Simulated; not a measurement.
# Al: the γ surface of a lattice plane, part 2 of 2

A grid of calculations on Al (P6_3/mmc, No. 194; 8 atoms in the cell), to see where the energy is lowest and how it rises around there.

DFT LDA+D3(BJ), scalar-relativistic, plane waves, PAW. The steps go on from the part before.

**11. Diagnosis**

The program refused the input before any cycle. The line that matters: «inconsistent input (scf.algorithm, scf.occupations.method): direct minimisation with tetrahedron occupations — the free energy that is minimised is that of smeared or fixed occupations, and a tetrahedron fill has neither ...»

Look at the input: scf.occupations.method is tetrahedron_uncorrected; scf.algorithm is direct_min. The combination asked for isn't defined or isn't served.

The cure: delete scf.algorithm (the default then holds) and set scf.occupations.method to gaussian.

**12. The run at (5/9, 6/9) of the map's two axes**

File input.yaml:

```yaml
crystal:
  lattice:
    - [-2.7749349733, 0.0, 0.0]
    - [-1.3874674867, -2.4031641807, 0.0]
    - [-2.4666088652, -1.6021094538, 18.213157179]
  atoms:
    - { symbol: Al, position: [-0.0347222222, -0.0416666667, 0.0625] }
    - { symbol: Al, position: [-0.3125, -0.375, 0.5625] }
    - { symbol: Al, position: [-0.0486111111, -0.125, 0.6875] }
    - { symbol: Al, position: [0.2291666667, 0.2083333333, 0.1875] }
    - { symbol: Al, position: [-0.4513888889, -0.5416666667, 0.8125] }
    - { symbol: Al, position: [-0.1736111111, -0.2083333333, 0.3125] }
    - { symbol: Al, position: [0.1458333333, 0.0416666667, 0.9375] }
    - { symbol: Al, position: [0.4236111111, 0.375, 0.4375] }
basis:
  ecutwfc: 420
kpoints:
  mp_grid: { grid: [16, 16, 3] }
hamiltonian:
  xc: lda
  pseudopotentials: { kind: paw, paw: { folder: soft_1 } }
  dispersion: d3bj
scf:
  occupations: { method: gaussian, width: 0.15 }
output:
  forces: true
  stress: true
  eigenvalues: true
```

The run is started by

```bash
$ dft run input.yaml --threads 2 --pin off --max-ram 4096MiB --backend cpu --events-out ev --progress --plain --runs-dir out
```

What it wrote:

```text
[... 29 lines left out ...]
SCF 1 converged in 6 iterations: F = -4105.260704 eV  dr2 = 2.22e-8
SCF converged after 6 iterations
Free energy (F): -4105.260704 eV
Harris-Foulkes:  -4105.260704 eV  (|F-HF|=1.30e-8)
Internal energy: -4105.226427 eV  (E = F + TS)
E sigma→0 (E₀):  -4105.243565 eV
Entropy (-TS):   -0.034277 eV (-4.285 meV/atom)
Fermi energy:    8.589285 eV
--- Per-component energies (eV) ---
  E_band       = 95.262214
  E_kinetic    = 191.162473
  E_local      = 87.721193  (includes V_loc(G=0)·N_el)
  E_nonlocal   = 88.291379
  E_hartree    = 1.000377
  E_xc         = -304.108270
  E_vxc        = -241.998796  (∫ρ·V_xc dr)
  E_paw        = -3563.124971  (= ΣΔE_a)
  E_vpaw       = -31.914862  (= ΣTr[D̂ρ^β])
  E_aug_tail   = -0.000034  (compensation charges beyond the density's cutoff)
  E_ewald      = -603.679301
  E_disp       = -2.935005  (pairwise vdW)
  E_core_change = 0.445733  (= ΣΔE_core)
  E_smearing   = -0.034277  (= −TS)
  E_closure    = -0.000000  (closes the sum)
  Σ components = -4105.260704   (vs F -4105.260704, Δ=0.00e0)
--- Forces (eV/Å), atoms counted from 1 ---
  atom   1  Al     0.42571412     0.00576236     2.14432577
  atom   2  Al     0.00234673    -0.00048630    -0.03123216
  atom   3  Al     0.00629121     0.00053698    -0.00774910
  atom   4  Al    -0.00807352    -0.00511638    -0.01246938
  atom   5  Al     0.00617596    -0.00485980     0.08821639
  atom   6  Al     0.00622204    -0.00028804    -0.00053936
  atom   7  Al    -0.43627527     0.00487095    -2.19872855
  atom   8  Al    -0.00240128    -0.00041935     0.01817715
  max |Σ_I F_I| component: 7.63e-7 eV/Å
--- Stress (GPa, compression-positive) ---
        0.324317      -0.087819       1.170173
       -0.087819       0.356681      -0.145628
        1.170173      -0.145628       6.328152
  P = ⅓ Tr σ = 2.3364 GPa (23.364 kbar)
--- Band table (eV; the first three rows and the last of 386) ---
  k-point 0: bands = ["-3.0716", "-2.6463", "-2.6016", "-1.3141", "-1.2884", "0.8708", "0.8741", "3.6916", "4.0403", "7.5877", "7.6533", "11.9812", "12.1209", "16.7977", "17.1310", "19.9031", "19.9219", "19.9569", "19.9821", "20.0458"]
  k-point 1: bands = ["-3.0242", "-2.8689", "-2.2798", "-1.8379", "-0.6694", "0.0557", "1.7785", "2.7688", "5.0475", "6.2923", "9.0255", "10.5061", "13.6502", "15.3040", "18.5527", "19.8801", "19.8936", "19.9838", "19.9977", "20.0387"]
  k-point 2: bands = ["-2.9711", "-2.5669", "-2.4808", "-1.2762", "-1.1280", "0.8621", "1.0774", "3.7345", "4.1872", "7.5370", "7.8847", "11.9193", "12.3370", "16.6537", "17.1910", "17.9589", "18.1893", "18.6515", "18.7098", "18.8411"]
  k-point 385: bands = ["3.1293", "3.2085", "3.3666", "3.5251", "3.6178", "3.8387", "4.3080", "4.6440", "5.0364", "5.5006", "6.2211", "6.7337", "7.2747", "7.8462", "8.9291", "9.5745", "10.2638", "10.8947", "12.3896", "13.1099"]
```

Wall time 67 s (2 threads of Arm Neoverse N1, shared host); peak memory 0.96 GiB.

Energy on the map's scale: 1.30 J/m².

**13. Grid point (1/9, 1/9) of the map's two axes**

File input.yaml:

```yaml
crystal:
  lattice:
    - [-2.7749349733, 0.0, 0.0]
    - [-1.3874674867, -2.4031641807, 0.0]
    - [-0.4624891622, -0.2670182423, 18.213157179]
  atoms:
    - { symbol: Al, position: [-0.0069444444, -0.0069444444, 0.0625] }
    - { symbol: Al, position: [-0.0625, -0.0625, 0.5625] }
    - { symbol: Al, position: [0.2569444444, 0.2569444444, 0.6875] }
    - { symbol: Al, position: [0.3125, 0.3125, 0.1875] }
    - { symbol: Al, position: [-0.0902777778, -0.0902777778, 0.8125] }
    - { symbol: Al, position: [-0.0347222222, -0.0347222222, 0.3125] }
    - { symbol: Al, position: [0.5625, 0.5625, 0.9375] }
    - { symbol: Al, position: [0.6180555556, 0.6180555556, 0.4375] }
basis:
  ecutwfc: 420
kpoints:
  mp_grid: { grid: [16, 16, 3] }
hamiltonian:
  xc: lda
  pseudopotentials: { kind: paw, paw: { folder: soft_1 } }
  dispersion: d3bj
scf:
  occupations: { method: gaussian, width: 0.15 }
output:
  forces: true
  stress: true
  eigenvalues: true
```

The run is started by

```bash
$ dft run input.yaml --threads 2 --pin off --max-ram 4096MiB --backend cpu --events-out ev --progress --plain --runs-dir out
```

What it wrote, shortened:

```text
Warning: <dir> the record states the generating functional pbe (its physics header spells it `PBE`), which answers neither for hamiltonian.xc's functional nor for the lda family's — results may be inconsistent (PPs are generated against a specific XC)
Warning: the engine holds no damping parameters fitted to this dispersion correction and functional, so the run takes those fitted to pbe (hamiltonian.dispersion, under Limitations)
Warning: RAYON_NUM_THREADS=2 ignored (pool sized by the plan → 2); use --threads N
[...]
[... 3 set-up lines as earlier in the session ...]
[...]
  atom   5  Al     0.03622051     0.02091192     0.01985544
  atom   6  Al    -0.00125949    -0.00072717     0.00305039
  atom   7  Al    -0.11047374    -0.06378205    -0.18857717
  atom   8  Al    -0.00142856    -0.00082478     0.00002775
[...]
--- Stress (GPa, compression-positive) ---
       -0.117336      -0.006089       0.347178
       -0.006089      -0.110305       0.200443
        0.347178       0.200443       0.870430
  P = ⅓ Tr σ = 0.2143 GPa (2.143 kbar)
--- Band table (eV; the first three rows and the last of 209) ---
  k-point 0: bands = ["-3.0657", "-2.6238", "-2.6194", "-1.2997", "-1.2973", "0.8770", "0.8775", "3.7117", "4.0378", "7.6373", "7.6433", "12.0936", "12.1111", "17.0845", "17.1265", "19.8695", "19.9217", "19.9789", "20.0075", "20.1549"]
[...]
```

Wall time 36 s (2 threads of Arm Neoverse N1, shared host); peak memory 0.64 GiB.

Energy on the map's scale: 0.11 J/m².

**14. The run at (3/9, 3/9) of the map's two axes**

File input.yaml:

```yaml
crystal:
  lattice:
    - [-2.7749349733, 0.0, 0.0]
    - [-1.3874674867, -2.4031641807, 0.0]
    - [-1.3874674867, -0.8010547269, 18.213157179]
  atoms:
    - { symbol: Al, position: [-0.0208333333, -0.0208333333, 0.0625] }
    - { symbol: Al, position: [-0.1875, -0.1875, 0.5625] }
    - { symbol: Al, position: [0.1041666667, 0.1041666667, 0.6875] }
    - { symbol: Al, position: [0.2708333333, 0.2708333333, 0.1875] }
    - { symbol: Al, position: [-0.2708333333, -0.2708333333, 0.8125] }
    - { symbol: Al, position: [-0.1041666667, -0.1041666667, 0.3125] }
    - { symbol: Al, position: [0.3541666667, 0.3541666667, 0.9375] }
    - { symbol: Al, position: [0.5208333333, 0.5208333333, 0.4375] }
basis:
  ecutwfc: 420
kpoints:
  mp_grid: { grid: [16, 16, 3] }
hamiltonian:
  xc: lda
  pseudopotentials: { kind: paw, paw: { folder: soft_1 } }
  dispersion: d3bj
scf:
  occupations: { method: gaussian, width: 0.15 }
output:
  forces: true
  stress: true
  eigenvalues: true
  write_density: true
  write_potential: true
  elf: true
  volumetric_format: npy
```

The run is started by

```bash
$ dft run input.yaml --threads 2 --pin off --max-ram 4096MiB --backend cpu --events-out ev --progress --plain --runs-dir out
```

What it wrote, shortened:

```text
Warning: <dir> the record states the generating functional pbe (its physics header spells it `PBE`), which answers neither for hamiltonian.xc's functional nor for the lda family's — results may be inconsistent (PPs are generated against a specific XC)
Warning: crystal.symmetry: narrowed to the stabiliser of the k-point mesh — unitary ops 6 → 2; excluded 4 operations that carry a point of the 16×16×3 mesh (shift [0, 0, 0]) off the mesh (the run samples exactly the mesh kpoints.mp_grid names, as under crystal.symmetry.detect: false, and [...]
Warning: the engine holds no damping parameters fitted to this dispersion correction and functional, so the run takes those fitted to pbe (hamiltonian.dispersion, under Limitations)
Warning: RAYON_NUM_THREADS=2 ignored (pool sized by the plan → 2); use --threads N
[...]
  atom   2  Al     0.00011681     0.00006744    -0.00360782
  atom   3  Al    -0.00041086    -0.00023721    -0.01281713
  atom   4  Al     0.00055221     0.00031882     0.05497795
  atom   5  Al     0.00077466     0.00044725     0.06740292
  atom   6  Al    -0.00057903    -0.00033430     0.00524604
  atom   7  Al    -0.00041122    -0.00023742    -0.06272493
  atom   8  Al     0.00009009     0.00005201    -0.00816368
[...]
--- Stress (GPa, compression-positive) ---
       -0.042435      -0.075499       0.019725
       -0.075499       0.044744       0.011388
        0.019725       0.011388       0.276123
  P = ⅓ Tr σ = 0.0928 GPa (0.928 kbar)
--- Band table (eV; the first three rows and the last of 209) ---
  k-point 0: bands = ["-3.0653", "-2.6232", "-2.6192", "-1.2996", "-1.2964", "0.8771", "0.8788", "3.7142", "4.0376", "7.6423", "7.6430", "12.1049", "12.1115", "17.1165", "17.1368", "19.9207", "19.9208", "19.9836", "19.9837", "20.0562"]
[...]
```

It took 50 s on 2 threads of Arm Neoverse N1, shared host; peak memory 0.64 GiB.

Axes a, b and c in the maps are those of this run's conventional cell (a, b, c = 2.775, 2.775, 54.639 Å).

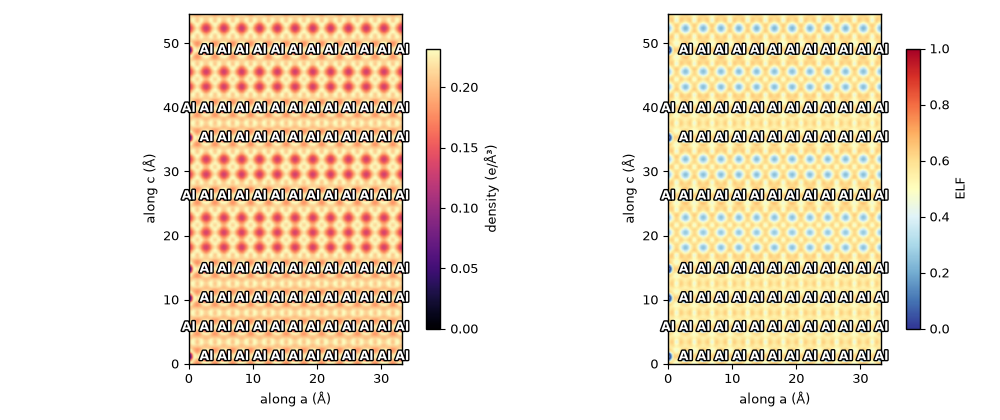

Density (left) and ELF (right) in a lattice plane of the grid's cell (edges 2.77 and 54.64 Å, at 0.000 of the third edge), which holds Al. Only atoms in the plane are labelled. Both are smooth fields of the valence electrons: close to the nuclei they are not physical.

Maxima of ELF outside the ion cores: 0.66 beside Al, off the lines to its neighbours, 1.2 Å from Al; 0.65 on the Al–Al line, 1.2 Å from Al.

Energy on the map's scale: 0.014 J/m².

**15. Energy over the grid**

19 points were computed, 62 more follow by symmetry. Energies in J/m², from the perfect crystal:

```tsv
slide along a2 ↓, slide along a1 →	0/9	1/9	2/9	3/9	4/9	5/9	6/9	7/9	8/9
8/9	0.07	0.07	0.27	0.60	0.90	1.02	0.90	0.60	0.27
7/9	0.24	0.11	0.24	0.60	1.02	1.30	1.30	1.02	0.60
6/9	0.46	0.18	0.18	0.46	0.90	1.30	1.47	1.30	0.90
5/9	0.60	0.25	0.12	0.25	0.60	1.02	1.30	1.30	1.02
4/9	0.60	0.28	0.08	0.08	0.28	0.60	0.90	1.02	0.90
3/9	0.46	0.25	0.08	0.01	0.08	0.25	0.46	0.60	0.60
2/9	0.24	0.18	0.12	0.08	0.08	0.12	0.18	0.24	0.27
1/9	0.07	0.11	0.18	0.25	0.28	0.25	0.18	0.11	0.07
0/9	0.00	0.07	0.24	0.46	0.60	0.60	0.46	0.24	0.07
```

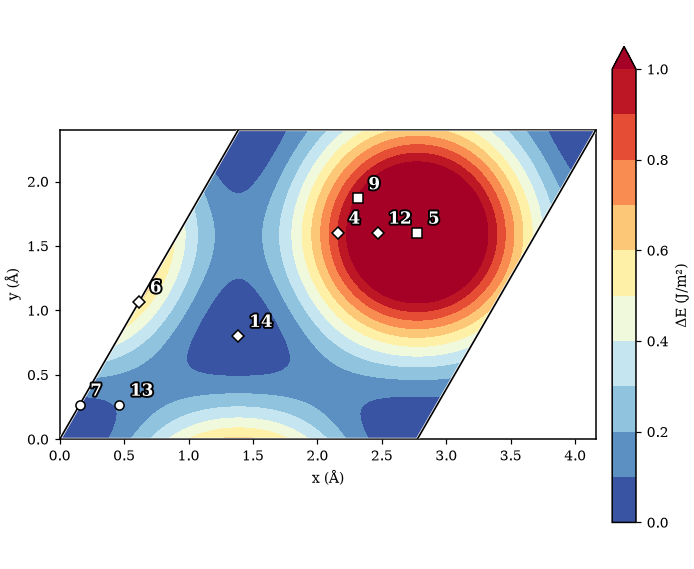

The map; numbers mark the steps of this session that print a point's run. The picture shows filled contours, the outline of one cell of the plane, one colour for all values above the top of the scale. Between grid points the surface is interpolated.

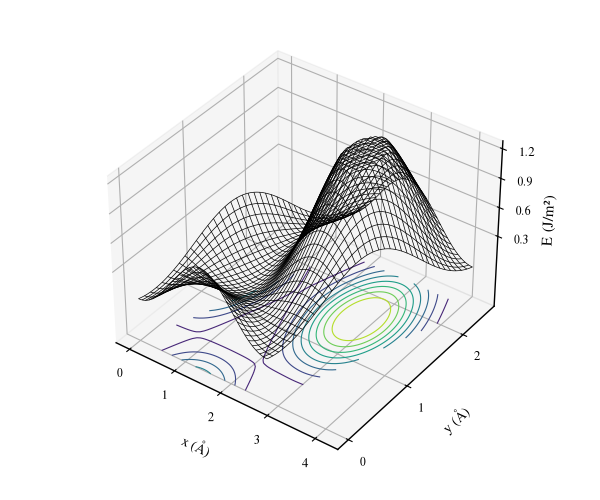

The same map in relief. The picture shows a relief with its contours projected below, the highest walls cut off. Between grid points the surface is interpolated.

On the same grid, largest force on an atom (eV/Å):

```csv
"slide along a2 ↓, slide along a1 →",0/9,1/9,2/9,3/9,4/9,5/9,6/9,7/9,8/9
8/9,0.24,0.24,0.66,1.19,1.64,1.82,1.64,1.19,0.66
7/9,0.57,0.23,0.57,1.19,1.82,2.24,2.24,1.82,1.19
6/9,0.94,0.38,0.38,0.94,1.64,2.24,2.48,2.24,1.64
5/9,1.18,0.57,0.23,0.57,1.18,1.82,2.24,2.24,1.82
4/9,1.18,0.65,0.24,0.24,0.65,1.18,1.64,1.82,1.64
3/9,0.94,0.57,0.24,0.07,0.24,0.57,0.94,1.19,1.19
2/9,0.57,0.38,0.23,0.24,0.24,0.23,0.38,0.57,0.66
1/9,0.24,0.23,0.38,0.57,0.65,0.57,0.38,0.23,0.24
0/9,0.00,0.24,0.57,0.94,1.18,1.18,0.94,0.57,0.24
```

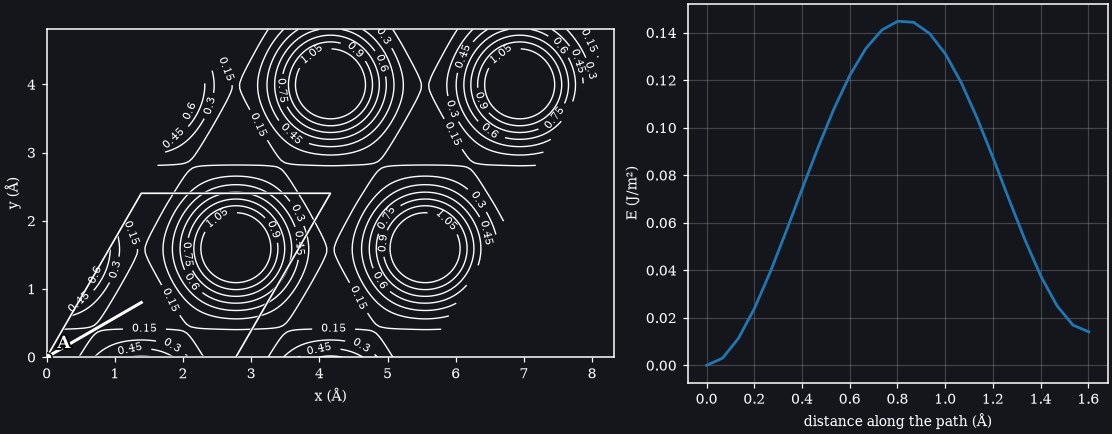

The easiest path on the interpolated surface, from A. Drawn: contour lines labelled in J/m², a line along the lowest path, the outline of one cell of the 2 × 2 shown, the energy along the path at the right. Between grid points the surface is interpolated.

**16. Results**

The summary covers parts 1 to 2.

| quantity | value |
| --- | --- |
| lowest point | (0/9, 0/9) of the map's two axes, 0.00 J/m² |
| highest computed point | (6/9, 6/9) of the map's two axes, 1.47 J/m² above the lowest |
| largest force on an atom (eV/Å) | 0.00 at (0/9, 0/9) of the map's two axes to 2.48 at (6/9, 6/9) of the map's two axes; 0.00 at the lowest point |
| time for all points | 19 min on 2 threads, shared host |
| step 8, run with symmetry.detect false, lower_state_search standard (against step 7) | 0.0 meV/atom |
| step 10, run with ecutwfc 400 eV, occupations.method tetrahedron_uncorrected, scf.algorithm direct_min, width left out (against step 9) | refused |

**Reading.** The lowest computed point is at (0/9, 0/9) of the map's two axes, which is the perfect crystal itself. There is a further well near (3/9, 3/9) of the map's two axes (0.014 J/m² above the lowest at that grid point). These are metastable stacking faults of the rigid slide. The highest computed point, (6/9, 6/9) of the map's two axes, lies 1.47 J/m² above the lowest. On the interpolated surface the easiest way out of the lowest well to the well at (3/9, 3/9) of the map's two axes passes a barrier of about 0.14 J/m².
